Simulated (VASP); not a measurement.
BN: single-point calculation

System: BN (R3m, 2 atoms in the cell).
Method: Kohn-Sham DFT of a periodic cell, PBE with D3(BJ), VASP PAW PBE potentials, recommended, no spin polarisation (VASP 6.6.1).

The structure derives from a Materials Project entry.

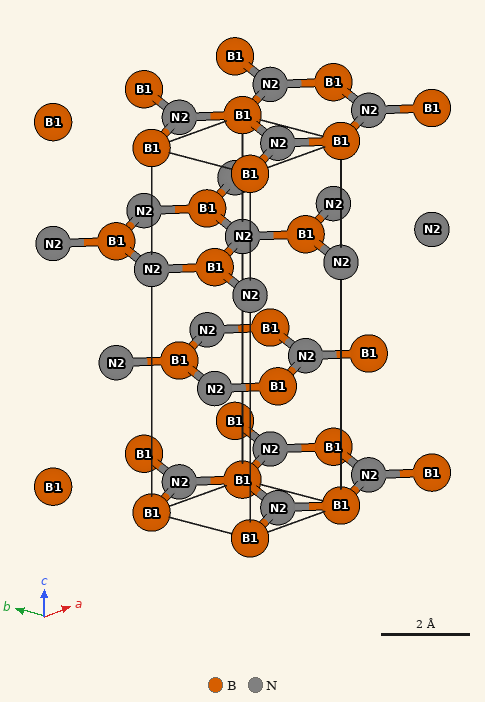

*The structure (ball-and-stick view of the cell 3 times as large as that of the calculation, set on its symmetry axes, repeated 2 × 2 × 1, seen at an oblique angle; atoms are numbered from 1 in the order of the input).*

## INCAR
```
PREC = Accurate
ENCUT = 520
EDIFF = 1E-7
ISMEAR = 0
SIGMA = 0.02
LREAL = F
LASPH = T
NELM = 100
ALGO = Fast
ISIF = 2
LWAVE = F
LCHARG = T
GGA = PE
IVDW = 12
LELF = T
LVHAR = T
NBANDS = 11
```

## KPOINTS
```
regular mesh
0
Gamma
  12 12 12
```

## POSCAR
```
BN
1.0
    1.2530569068      0.7234527425      3.2948837584
   -1.2530569068      0.7234527425      3.2948837584
    0.0000000000     -1.4469054850      3.2948837584
B N
1 1
Direct
    0.9996975441      0.9996975441      0.9996975441
    0.3327354559      0.3327354559      0.3327354559
```

Run on 1 thread of Intel Xeon (Granite Rapids), 192 GiB of memory available, shared host.

Run as:
```bash
cat potpaw_PBE.64/B/POTCAR potpaw_PBE.64/N/POTCAR > POTCAR
mpirun -np 1 vasp_std > vasp.out
```

## OSZICAR
```
N       E                     dE             d eps       ncg     rms          rms(c)
DAV:   1     0.134756176153E+02    0.13476E+02   -0.46350E+03  4214   0.686E+02
DAV:   2    -0.185644776731E+02   -0.32040E+02   -0.30700E+02  4994   0.160E+02
DAV:   3    -0.193369046744E+02   -0.77243E+00   -0.77130E+00  5065   0.232E+01
DAV:   4    -0.193392218097E+02   -0.23171E-02   -0.23171E-02  4577   0.141E+00
DAV:   5    -0.193392314217E+02   -0.96119E-05   -0.96119E-05  5081   0.807E-02    0.795E+00
RMM:   6    -0.177593843607E+02    0.15798E+01   -0.12536E+00  4174   0.763E+00    0.362E+00
RMM:   7    -0.176094503221E+02    0.14993E+00   -0.17915E-01  4478   0.332E+00    0.213E+00
RMM:   8    -0.175747747074E+02    0.34676E-01   -0.54675E-02  4650   0.164E+00    0.293E-01
RMM:   9    -0.175750556745E+02   -0.28097E-03   -0.45458E-03  4846   0.575E-01    0.147E-01
RMM:  10    -0.175750136706E+02    0.42004E-04   -0.35341E-04  4734   0.205E-01    0.264E-02
RMM:  11    -0.175750298500E+02   -0.16179E-04   -0.87005E-05  4849   0.790E-02    0.308E-02
RMM:  12    -0.175750170676E+02    0.12782E-04   -0.15442E-05  4901   0.346E-02    0.534E-03
RMM:  13    -0.175750171331E+02   -0.65445E-07   -0.14152E-06  4997   0.998E-03    0.173E-03
RMM:  14    -0.175750171951E+02   -0.61980E-07   -0.71323E-08  4189   0.284E-03
   1 F= -.17859599E+02 E0= -.17859599E+02  d E =-.294879E-41
```

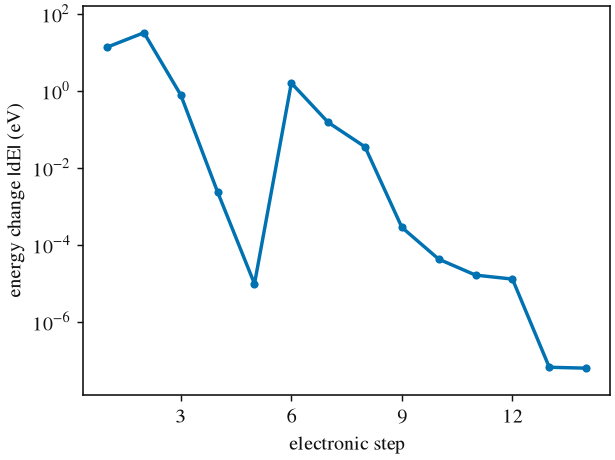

*Convergence of the self-consistent field: energy change |dE| against the electronic step.*

It takes 14 electronic steps. The density is held fixed in the first few steps, and dE rises again when its update begins.

## Parts of OUTCAR
```
PREC = Accurate
   ENCUT = 520
   EDIFF = 1E-7
   ISMEAR = 0
   LREAL = F
   LASPH = T
   NELM = 100
   ISIF = 2
   GGA = PE
   IVDW = 12
 IVDW          = 12
 VDW_S6        =  1.00000000  s6, scaling of the dipole-dipole dispersion
 VDW_S8        =  0.78750002  s8, scaling of the dipole-quadrupole dispersion
 VDW_A1        =  0.42890000  a1, scaling of the critical radii
 VDW_A2        =  4.44070005  a2, offset of the critical radii
 VDW_RADIUS    = 50.20216178  two-body interaction cutoff (in Angstroms)
 VDW_CNRADIUS  = 21.16708996  CN, coordination number cutoff (in Angstroms)

 ion  position               nearest neighbor table
   1  1.000  1.000  1.000-   2 1.45   2 1.45   2 1.45
   2  0.333  0.333  0.333-   1 1.45   1 1.45   1 1.45

  LATTYP: Found a trigonal (rhomboedric) cell.
 ALAT       =     3.5985822852
 COS(alpha) =     0.7575016938

  Lattice vectors:

 A1 = (   1.2530569068,   0.7234527425,   3.2948837584)
 A2 = (  -1.2530569068,   0.7234527425,   3.2948837584)
 A3 = (   0.0000000000,  -1.4469054850,   3.2948837584)

Analysis of symmetry for initial positions (statically):
=====================================================================
 Subroutine PRICEL returns:
 Original cell was already a primitive cell.

 Routine SETGRP: Setting up the symmetry group for a
 trigonal (rhombohedral) supercell.

 Subroutine GETGRP returns: Found  6 space group operations
 (whereof  6 operations were pure point group operations)
 out of a pool of 12 trial point group operations.

The static configuration has the point symmetry C_3v.

Analysis of symmetry for dynamics (positions and initial velocities):
=====================================================================
 Subroutine PRICEL returns:
 Original cell was already a primitive cell.

 Routine SETGRP: Setting up the symmetry group for a
 trigonal (rhombohedral) supercell.

 Subroutine GETGRP returns: Found  6 space group operations
 (whereof  6 operations were pure point group operations)
 out of a pool of 12 trial point group operations.

The dynamic configuration has the point symmetry C_3v.

 Subroutine INISYM returns: Found  6 space group operations
 (whereof  6 operations are pure point group operations),
 and found     1 'primitive' translations

----------------------------------------------------------------------------------------

                                     Primitive cell

  volume of cell :      17.9214

  direct lattice vectors                    reciprocal lattice vectors
     1.253056907  0.723452743  3.294883758     0.399024176  0.230376716  0.101166948
    -1.253056907  0.723452743  3.294883758    -0.399024176  0.230376716  0.101166948
     0.000000000 -1.446905485  3.294883758     0.000000000 -0.460753431  0.101166948

  length of vectors
     3.598582285  3.598582285  3.598582285     0.471729240  0.471729240  0.471729240

  position of ions in fractional coordinates (direct lattice)
     0.999697544  0.999697544  0.999697544
     0.332735456  0.332735456  0.332735456

  ion indices of the primitive-cell ions
   primitive index   ion index
                 1           1
                 2           2

----------------------------------------------------------------------------------------

 KPOINTS: regular mesh

Automatic generation of k-mesh.
 Grid dimensions read from file:
 generate k-points for:   12   12   12

 Generating k-lattice:

  Cartesian coordinates                     Fractional coordinates (reciprocal lattice)
     0.033252015  0.019198060  0.008430579     0.083333333 -0.000000000 -0.000000000
    -0.033252015  0.019198060  0.008430579    -0.000000000  0.083333333 -0.000000000
     0.000000000 -0.038396119  0.008430579    -0.000000000 -0.000000000  0.083333333

  Length of vectors
     0.039310770  0.039310770  0.039310770

  Shift w.r.t. Gamma in fractional coordinates (k-lattice)
     0.000000000  0.000000000  0.000000000

 Subroutine IBZKPT returns following result:
 ===========================================

 Found    189 irreducible k-points:

 Following reciprocal coordinates:
            Coordinates               Weight
  0.000000  0.000000  0.000000      1.000000
  0.083333  0.000000  0.000000      6.000000
  0.166667 -0.000000  0.000000      6.000000
  0.250000 -0.000000  0.000000      6.000000
  0.333333 -0.000000  0.000000      6.000000
  0.416667  0.000000  0.000000      6.000000
  0.500000 -0.000000  0.000000      3.000000
  0.083333  0.083333  0.000000      6.000000
  0.166667  0.083333  0.000000     12.000000
  0.250000  0.083333  0.000000     12.000000
  0.333333  0.083333  0.000000     12.000000
  0.416667  0.083333  0.000000     12.000000
  0.500000  0.083333  0.000000     12.000000
 -0.416667  0.083333  0.000000     12.000000
 -0.333333  0.083333 -0.000000     12.000000
 -0.250000  0.083333 -0.000000     12.000000
 -0.166667  0.083333 -0.000000     12.000000
 -0.083333  0.083333  0.000000      6.000000
  0.166667  0.166667  0.000000      6.000000
  0.250000  0.166667  0.000000     12.000000
  0.333333  0.166667  0.000000     12.000000
  0.416667  0.166667  0.000000     12.000000
  0.500000  0.166667  0.000000     12.000000
 -0.416667  0.166667 -0.000000     12.000000
 [... further k-points ...]
   k-points           NKPTS =    189   k-points in BZ     NKDIM =    189   number of bands    NBANDS=     11
   number of dos      NEDOS =    301   number of ions     NIONS =      2
   total plane-waves  NPLWV =  21952
   dimension x,y,z NGX =    28 NGY =   28 NGZ =   28
   dimension x,y,z NGXF=    56 NGYF=   56 NGZF=   56
   ions per type =               1   1
   NGX,Y,Z   is equivalent  to a cutoff of  12.94, 12.94, 12.94 a.u.
   NGXF,Y,Z  is equivalent  to a cutoff of  25.87, 25.87, 25.87 a.u.
 SYSTEM =  unknown system
   PREC   = accura    normal or accurate (medium, high low for compatibility)
   ISTART =      0    job   : 0-new  1-cont  2-samecut
   ICHARG =      2    charge: 1-file 2-atom 10-const
   ISPIN  =      1    spin polarized calculation?
   LNONCOLLINEAR =      F non collinear calculations
   LSORBIT =      F    spin-orbit coupling
   LASPH  =      T    aspherical Exc in radial PAW
   ENCUT  =  520.0 eV  38.22 Ry    6.18 a.u.   6.69  6.69  6.69*2*pi/ulx,y,z
   NELM   =    100;   NELMIN=  2; NELMDL= -5     # of ELM steps
   EDIFF  = 0.1E-06   stopping-criterion for ELM
   LREAL  =      F    real-space projection
   EDIFFG = 0.1E-05   stopping-criterion for IOM
   NSW    =      0    number of steps for IOM
   IBRION =     -1    ionic relax: 0-MD 1-quasi-New 2-CG
   NFREE  =      0    steps in history (QN), initial steepest desc. (CG)
   ISIF   =      2    stress and relaxation
   ISYM   =      2    0-nonsym 1-usesym 2-fastsym
   POTIM  = 0.5000    time-step for ionic-motion
   TEBEG  =    0.0;   TEEND  =   0.0 temperature during run
   PSTRESS=    0.0 pullay stress
   NELECT =       8.0000    total number of electrons
   NUPDOWN=      -1.0000    fix difference up-down
   EMIN   =  10.00;   EMAX   =-10.00  energy-range for DOS
   EFERMI =   0.00;   METHOD = LEGACY
   ISMEAR =     0;   SIGMA  =   0.02  broadening in eV -4-tet -1-fermi 0-gaus
   EFERMI_NEDOS =   21; number of points for ismear=-14 and -15
   IALGO  =     68    algorithm
   IMIX   =      4    mixing-type and parameters
     AMIX     =   0.40;   BMIX     =  1.00
     AMIX_MAG =   1.60;   BMIX_MAG =  1.00
  volume/ion in A,a.u.               =       8.96        60.47
  Fermi-wavevector in a.u.,A,eV,Ry     =   1.251163  2.364356 21.298697  1.565410
  Thomas-Fermi vector in A             =   2.385124
   LORBIT       =      0    0 simple, 1 ext, 2 COOP (PROOUT), +10 PAW based schemes
   GGA     = PE    functional components
   LHFCALC =     F    Hartree Fock is set to
   AEXX    =    0.0000 exact exchange contribution
   IVDW    =    12    specifies the selected vdW correction
   LEPSILON=     F    determine dielectric tensor
   LRPA    =     F    only Hartree local field effects (RPA)
 non-spin polarized calculation
 RMM-DIIS sequential band-by-band and
 Gauss-broadening in eV      SIGMA  =   0.02
  energy-cutoff  :      520.00
  volume of cell :       17.92
 maximum number of plane-waves:       508
   NGX = 13   NGY = 13   NGZ = 13

 number of electron       8.0000000 magnetization

 Free energy of the ion-electron system (eV)
  ---------------------------------------------------
  ext. energy  EPLUGINS =         0.00000000
  ---------------------------------------------------
  free energy    TOTEN  =       -17.57501720 eV

  energy without entropy =      -17.57501720  energy(sigma->0) =      -17.57501720

 E-fermi :   2.4791     XC(G=0): -10.1249     alpha+bet :-11.0413

 val. band max:        2.2934831145   @ k =  -0.3333   0.3333   0.0000
 cond. band min:       6.5242271114   @ k =   0.5000   0.5000   0.0000
 fundamental gap:      4.2307439968
 Fermi energy:         2.4790963370

 k-point     1 :       0.0000    0.0000    0.0000
  band No.  band energies     occupation
      1     -15.4723      2.00000
      2      -1.7188      2.00000
      3       1.0141      2.00000
      4       1.0141      2.00000
      5       7.6107      0.00000
      6      13.9518      0.00000
      7      13.9518      0.00000
      8      15.4326      0.00000
      9      17.0883      0.00000
     10      28.1963      0.00000
     11      30.8838      0.00000

 k-point     2 :       0.0833    0.0000    0.0000
  band No.  band energies     occupation
      1     -15.3342      2.00000
      2      -1.5747      2.00000
      3       0.4466      2.00000
      4       0.7589      2.00000
      5       7.8968      0.00000
      6      13.8838      0.00000
      7      14.5418      0.00000
      8      14.9589      0.00000
      9      17.5162      0.00000
     10      28.3198      0.00000
     11      28.7565      0.00000

 k-point     3 :       0.1667   -0.0000    0.0000
  band No.  band energies     occupation
      1     -14.9278      2.00000
      2      -1.1692      2.00000
      3      -0.9538      2.00000
      4       0.1368      2.00000
      5       8.6414      0.00000
      6      13.6148      0.00000
      7      13.8405      0.00000
      8      16.1458      0.00000
      9      18.5524      0.00000
     10      25.5918      0.00000
     11      27.6490      0.00000

 k-point     4 :       0.2500   -0.0000    0.0000
  band No.  band energies     occupation
      1     -14.2811      2.00000
      2      -2.7790      2.00000
      3      -0.5848      2.00000
      4      -0.4528      2.00000
      5       9.6223      0.00000
      6      12.0240      0.00000
      7      13.7202      0.00000
      8      18.4179      0.00000
      9      19.6419      0.00000
     10      23.4315      0.00000
     11      26.0354      0.00000

 k-point     5 :       0.3333   -0.0000    0.0000
  band No.  band energies     occupation
      1     -13.4647      2.00000
      2      -4.5728      2.00000
      3      -1.2049      2.00000
      4       0.4294      2.00000
      5       9.6320      0.00000
      6      11.3558      0.00000
      7      13.8887      0.00000
      8      19.7173      0.00000
      9      20.9658      0.00000
     10      22.6124      0.00000
     11      24.8678      0.00000

 [... the levels of 18 k-points are left out ...]

 k-point    24 :      -0.4167    0.1667   -0.0000
  band No.  band energies     occupation
      1     -12.0238      2.00000
      2      -6.2843      2.00000
      3      -3.0931      2.00000
      4       2.0098      2.00000
      5       7.4933      0.00000
      6      13.8188      0.00000
      7      15.9386      0.00000
      8      16.7839      0.00000
      9      20.2587      0.00000
     10      23.2850      0.00000
     11      25.6370      0.00000

 [... further k-points ...]

------------------------ aborting loop because EDIFF is reached ----------------------------------------

 Edisp (eV)   -0.28458

 E8    (eV) :    -0.0835

  FORCE on cell =-STRESS in cart. coord.  units (eV):
  Direction    XX          YY          ZZ          XY          YZ          ZX
  --------------------------------------------------------------------------------------
  -------------------------------------------------------------------------------------
  Total       0.01985     0.01985    -0.01592     0.00000     0.00000     0.00000
  in kB       1.77445     1.77445    -1.42368     0.00000     0.00000     0.00000
  external pressure =        0.71 kB  Pullay stress =        0.00 kB

 VOLUME and BASIS-vectors are now :
 -----------------------------------------------------------------------------
  energy-cutoff  :      520.00
  volume of cell :       17.92
      direct lattice vectors                 reciprocal lattice vectors
     1.253056907  0.723452743  3.294883758     0.399024176  0.230376716  0.101166948
    -1.253056907  0.723452743  3.294883758    -0.399024176  0.230376716  0.101166948
     0.000000000 -1.446905485  3.294883758     0.000000000 -0.460753431  0.101166948

 POSITION                                       TOTAL-FORCE (eV/Angst)
 -----------------------------------------------------------------------------------
      0.00000      0.00000      9.88166         0.000000     -0.000000      0.000149
      0.00000      0.00000      3.28897         0.000000      0.000000     -0.000149
 -----------------------------------------------------------------------------------
    total drift:                                0.000000     -0.000000     -0.000081

  FREE ENERGIE OF THE ION-ELECTRON SYSTEM (eV)
  ---------------------------------------------------
  free  energy   TOTEN  =       -17.8595989940 eV

  energy  without entropy=      -17.8595989940  energy(sigma->0) =      -17.85959899
```

## CONTCAR
```
BN
   1.00000000000000
     1.2530569067999999    0.7234527425000000    3.2948837584000001
    -1.2530569067999999    0.7234527425000000    3.2948837584000001
     0.0000000000000000   -1.4469054850000000    3.2948837584000001
  B               N
     1     1
Direct
     0.9996975441000018    0.9996975441000018    0.9996975441000018
     0.3327354559000000    0.3327354559000000    0.3327354559000000

  0.00000000E+00  0.00000000E+00  0.00000000E+00
  0.00000000E+00  0.00000000E+00  0.00000000E+00
```

## Summary

```json
{"quantity": "outcome", "value": "converged"}
{"quantity": "space group (tolerance 0.01 Å)", "value": "R3m (160)"}
{"quantity": "electrons treated", "value": "8"}
{"quantity": "free energy", "value": "−17.8596 eV"}
{"quantity": "dispersion energy", "value": "−0.2846 eV"}
{"quantity": "Fermi energy", "value": "2.479 eV"}
{"quantity": "gap on the k-point mesh", "value": "4.23 eV"}
{"quantity": "pressure", "value": "0.07 GPa"}
{"quantity": "largest force (length of the vector)", "value": "under 0.001 eV/Å"}
{"quantity": "wall time", "value": "31 s"}
{"quantity": "peak memory", "value": "0.18 GiB"}
```
